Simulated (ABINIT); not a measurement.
**Positron calculation, with input and output: Ge (part 1 of 2)**

The run: positron calculation of Ge (I4₁/amd, 2 atoms in the cell). Method and program: Kohn-Sham DFT of a periodic cell, PBE, JTH PAW PBE v2.0, no spin polarisation (ABINIT 10.8.3).

The structure derives from a Materials Project entry.

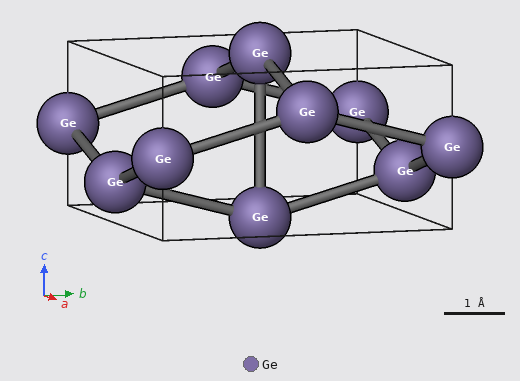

Fig. 1: The structure (ball-and-stick view of the cell 2 times as large as that of the calculation, set on its symmetry axes, seen slightly off an axis). Near neighbours in the crystal (not all of them lie inside the picture): Ge has 6 Ge at 2.67 to 2.79 Å.

The input:
```
# Datasets
ndtset 2

# Pseudopotentials
pp_dirpath "./"
pseudos "Ge.GGA_PBE-JTH.xml"

# Structure
acell 3*1.0 Angstrom
rprim
    -2.5744897190     2.5744897190     1.3974126432
     2.5744897190    -2.5744897190     1.3974126432
     2.5744897190     2.5744897190    -1.3974126432
ntypat 1
znucl 32
natom 2
typat 1 1
xred
            1/2            1/2            0.0
            1/4            3/4            1/2

# Plane-wave basis
ecut 435.382180 eV
pawecutdg 32.0

# Exchange and correlation
ixc 11

# SCF cycle
nstep 80

# Output
iomode 3
prteig 0
prtebands 0
prtwf 0

# Dataset 1: electrons
kptopt1 1
ngkpt1 8 8 8
nshiftk1 1
shiftk1 0.0 0.0 0.0
nband1 18
occopt1 3
tsmear1 0.05 eV
tolvrs1 1.0e-10
prtden1 1

# Dataset 2: positron in the electrons' density
positron2 1
ixcpositron2 11
getden2 1
kptopt2 0
nkpt2 1
kpt2 0.0 0.0 0.0
nband2 1
occopt2 2
occ2 1.0
posocc2 1.0
toldfe2 1.0e-9
optforces2 0
optstress2 0
prtden2 0
```

Run as:
```bash
abinit run.abi > log 2>&1
```

The program's output:
```
.Version 10.8.3 of ABINIT
 DATASET    1 : space group I4_1/a m d (#141); Bravais tI (body-center tetrag.)
================================================================================
 Values of the parameters that define the memory need for DATASET  1.
     intxc =       0    ionmov =       0      iscf =      17    lmnmax =      18
     lnmax =       6     mgfft =      30  mpssoang =       3    mqgrid =    3001
     natom =       2  nloc_mem =       2    nspden =       1   nspinor =       1
    nsppol =       1      nsym =      16    n1xccc =       1    ntypat =       1
    occopt =       3   xclevel =       2
       mpw =         777          nfft =       27000          nkpt =          59
 PAW method is used; the additional fine FFT grid is defined by:
   mgfftf=        40    nfftf =     64000
================================================================================
================================================================================

 DATASET    2 : space group I4_1/a m d (#141); Bravais tI (body-center tetrag.)
================================================================================
 Values of the parameters that define the memory need for DATASET  2.
     intxc =       0    ionmov =       0      iscf =      17    lmnmax =      18
     lnmax =       6     mgfft =      30  mpssoang =       3    mqgrid =    3001
     natom =       2  nloc_mem =       2    nspden =       1   nspinor =       1
    nsppol =       1      nsym =      16    n1xccc =       1    ntypat =       1
    occopt =       2   xclevel =       2
       mpw =         391          nfft =       27000          nkpt =           1
 PAW method is used; the additional fine FFT grid is defined by:
   mgfftf=        40    nfftf =     64000
================================================================================
================================================================================

--------------------------------------------------------------------------------
------------- Echo of variables that govern the present computation ------------
--------------------------------------------------------------------------------
 -outvars: echo values of preprocessed input variables --------
            acell      1.8897261259E+00  1.8897261259E+00  1.8897261259E+00 Bohr
              amu      7.26100000E+01
             ecut      1.60000000E+01 Hartree
           getden1          0
           getden2          1
                       outvar_i_n : Printing only first  50 k-points.
              ixc          11
      ixcpositron1          1
      ixcpositron2         11
           jdtset        1    2
                       outvar_i_n : Printing only first  50 k-points.
           kptopt1          1
           kptopt2          0
         kptrlatt        8    0    0      0    8    0      0    0    8
          kptrlen1     4.22516349E+01
          kptrlen2     3.00000000E+01
            natom           2
            nband1         18
            nband2          1
           ndtset           2
            ngfft          30      30      30
          ngfftdg          40      40      40
             nkpt1         59
             nkpt2          1
            nstep          80
             nsym          16
           ntypat           1
                       prtocc : prtvol=0, do not print more k-points.
           occopt1          3
           occopt2          2
        optforces1          2
        optforces2          0
        optstress1          1
        optstress2          0
        pawecutdg      3.20000000E+01 Hartree
         positron1          0
         positron2          1
           prtden1          1
           prtden2          0
        prtebands           0
           prteig           0
            prtwf           0
            rprim     -2.5744897190E+00  2.5744897190E+00  1.3974126432E+00
                       2.5744897190E+00 -2.5744897190E+00  1.3974126432E+00
                       2.5744897190E+00  2.5744897190E+00 -1.3974126432E+00
           shiftk1     0.00000000E+00  0.00000000E+00  0.00000000E+00
           shiftk2     5.00000000E-01  5.00000000E-01  5.00000000E-01
          spgroup         141
           toldfe1     0.00000000E+00 Hartree
           toldfe2     1.00000000E-09 Hartree
           tolvrs1     1.00000000E-10
           tolvrs2     0.00000000E+00
           tsmear1     1.83746611E-03 Hartree
           tsmear2     1.00000000E-02 Hartree
            typat      1  1
           useylm           1
                       outvars : Printing only first  50 k-points.
           xangst     -4.4950674966E-18 -4.4950674966E-18  1.3974126432E+00
                       2.5744897190E+00  9.2089001166E-17  6.9870632160E-01
            xcart     -8.4944464861E-18 -8.4944464861E-18  2.6407271805E+00
                       4.8650804829E+00  1.7402299141E-16  1.3203635903E+00
             xred      5.0000000000E-01  5.0000000000E-01 -1.7460032811E-18
                       2.5000000000E-01  7.5000000000E-01  5.0000000000E-01
            znucl       32.00000

================================================================================

 chkinp: Checking input parameters for consistency, jdtset=   1.

 chkinp: Checking input parameters for consistency, jdtset=   2.

================================================================================
== DATASET  1 ==================================================================

--- !DatasetInfo
iteration_state: {dtset: 1, }
dimensions: {natom: 2, nkpt: 59, mband: 18, nsppol: 1, nspinor: 1, nspden: 1, mpw: 777, }
cutoff_energies: {ecut:  16.0, pawecutdg:  32.0, }
electrons: {nelect:   2.80000000E+01, charge:   0.00000000E+00, occopt:   3.00000000E+00, tsmear:   1.83746611E-03, }
meta: {optdriver: 0, ionmov: 0, optcell: 0, iscf: 17, paral_kgb: 0, }
...

 Exchange-correlation functional for the present dataset will be:
  GGA: Perdew-Burke-Ernzerhof functional - ixc=11
  J.P.Perdew, K.Burke, M.Ernzerhof, PRL 77, 3865 (1996)

 Real(R)+Recip(G) space primitive vectors, cartesian coordinates (Bohr,Bohr^-1):
 R(1)= -4.8650805  4.8650805  2.6407272  G(1)=  0.0000000  0.1027732  0.1893418
 R(2)=  4.8650805 -4.8650805  2.6407272  G(2)=  0.1027732  0.0000000  0.1893418
 R(3)=  4.8650805  4.8650805 -2.6407272  G(3)=  0.1027732  0.1027732  0.0000000
 Unit cell volume ucvol=  2.5001357E+02 bohr^3
 Angles (23,13,12)=  9.73769836E+01  9.73769836E+01  1.38005201E+02 degrees

 Coarse grid specifications (used for wave-functions):

 getcut: wavevector=  0.0000  0.0000  0.0000  ngfft=  30  30  30
         ecut(hartree)=     16.000   => boxcut(ratio)=   2.26099

 getcut : COMMENT -
  Note that boxcut > 2.2 ; recall that boxcut=Gcut(box)/Gcut(sphere) = 2
  is sufficient for exact treatment of convolution.
  Such a large boxcut is a waste : you could raise ecut
  e.g. ecut=   20.448213 Hartrees makes boxcut=2

 Fine grid specifications (used for densities):

 getcut: wavevector=  0.0000  0.0000  0.0000  ngfft=  40  40  40
         ecut(hartree)=     32.000   => boxcut(ratio)=   2.13232

--- Pseudopotential description ------------------------------------------------
- pspini: atom type   1  psp file is ./Ge.GGA_PBE-JTH.xml
 Pseudopotential format is: paw10
 basis_size (lnmax)=  6 (lmn_size= 18), orbitals=   0   0   1   1   2   2
 Spheres core radius: rc_sph= 2.30476891
 Shapefunction is SIN type: shapef(r)=[sin(pi*r/rshp)/(pi*r/rshp)]**2
 Radius for shape functions =  1.99988291
 Compensation charge density is not taken into account in XC energy/potential

   1.13473484E+03                                ecore*ucvol(ha*bohr**3)
--------------------------------------------------------------------------------

================================================================================

--- !BeginCycle
iteration_state: {dtset: 1, }
solver: {iscf: 17, nstep: 80, nline: 4, wfoptalg: 10, }
tolerances: {tolvrs: 1.00E-10, }
...

     iter   Etot(hartree)      deltaE(h)  residm     nres2
 ETOT  1  -190.21442320551    -1.902E+02 3.975E+00 1.577E+00
 ETOT  2  -191.13874999566    -9.243E-01 2.970E-01 1.654E-01
 ETOT  3  -191.13855232759     1.977E-04 2.494E-01 3.837E-02
 ETOT  4  -191.13846616212     8.617E-05 1.190E-02 7.550E-03
 ETOT  5  -191.13842798145     3.818E-05 6.009E-03 3.314E-04
 ETOT  6  -191.13842937754    -1.396E-06 2.745E-03 4.143E-05
 ETOT  7  -191.13842966939    -2.918E-07 1.335E-03 1.026E-06
 ETOT  8  -191.13842966102     8.369E-09 1.716E-03 6.402E-07
 ETOT  9  -191.13842965555     5.473E-09 4.819E-04 1.218E-07
 ETOT 10  -191.13842965579    -2.424E-10 1.392E-03 7.709E-09
 ETOT 11  -191.13842965578     1.052E-11 2.548E-04 3.058E-09
 ETOT 12  -191.13842965577     1.140E-11 1.037E-03 1.147E-10
 ETOT 13  -191.13842965577    -1.847E-12 2.334E-04 1.339E-11

 At SCF step   13       nres2   =  1.34E-11 < tolvrs=  1.00E-10 =>converged.

 Cartesian components of stress tensor (hartree/bohr^3)
  sigma(1 1)= -5.67295954E-05  sigma(3 2)=  0.00000000E+00
  sigma(2 2)= -5.67295954E-05  sigma(3 1)=  0.00000000E+00
  sigma(3 3)= -2.14114462E-04  sigma(2 1)=  0.00000000E+00

--- !ResultsGS
iteration_state: {dtset: 1, }
comment   : Summary of ground state results
lattice_vectors:
- [ -4.8650805,   4.8650805,   2.6407272, ]
- [  4.8650805,  -4.8650805,   2.6407272, ]
- [  4.8650805,   4.8650805,  -2.6407272, ]
lattice_lengths: [   7.36963,    7.36963,    7.36963, ]
lattice_angles: [ 97.377,  97.377, 138.005, ] # degrees, (23, 13, 12)
lattice_volume:   2.5001357E+02
convergence: {deltae: -1.847E-12, res2:  1.339E-11, residm:  2.334E-04, diffor: null, }
etotal    :  -1.91138430E+02
entropy   :   0.00000000E+00
fermie    :   3.36942115E-01
cartesian_stress_tensor: # hartree/bohr^3
- [ -5.67295954E-05,   0.00000000E+00,   0.00000000E+00, ]
- [  0.00000000E+00,  -5.67295954E-05,   0.00000000E+00, ]
- [  0.00000000E+00,   0.00000000E+00,  -2.14114462E-04, ]
pressure_GPa:   3.2125E+00
xred      :
- [  5.0000E-01,   5.0000E-01,  -1.7460E-18, Ge]
- [  2.5000E-01,   7.5000E-01,   5.0000E-01, Ge]
cartesian_forces: # hartree/bohr
- [ -4.86442665E-31,  -4.05368888E-31,   3.13665098E-30, ]
- [  4.86442665E-31,   4.05368888E-31,  -3.13665098E-30, ]
force_length_stats: {min:   3.19992653E-30, max:   3.19992653E-30, mean:   3.19992653E-30, }
...

 Integrated electronic density in atomic spheres:
 ------------------------------------------------
 Atom  Sphere_radius  Integrated_density
    1        2.30477         12.24868423
    2        2.30477         12.24868423

================================================================================

 ----iterations are completed or convergence reached----

 Mean square residual over all n,k,spin=   45.653E-08; max=  23.335E-05
 reduced coordinates (array xred) for    2 atoms
       0.500000000000      0.500000000000     -0.000000000000
       0.250000000000      0.750000000000      0.500000000000
 rms dE/dt=  2.1585E-29; max dE/dt=  3.9443E-29; dE/dt below (all hartree)
    1      -0.000000000000      0.000000000000      0.000000000000
    2      -0.000000000000      0.000000000000     -0.000000000000

 cartesian coordinates (angstrom) at end:
    1     -0.00000000000000    -0.00000000000000     1.39741264320000
    2      2.57448971900000     0.00000000000000     0.69870632160000

 cartesian forces (hartree/bohr) at end:
    1     -0.00000000000000    -0.00000000000000     0.00000000000000
    2      0.00000000000000     0.00000000000000    -0.00000000000000
 frms,max,avg= 1.8474784E-30 3.1366510E-30   0.000E+00  0.000E+00  0.000E+00 h/b
```
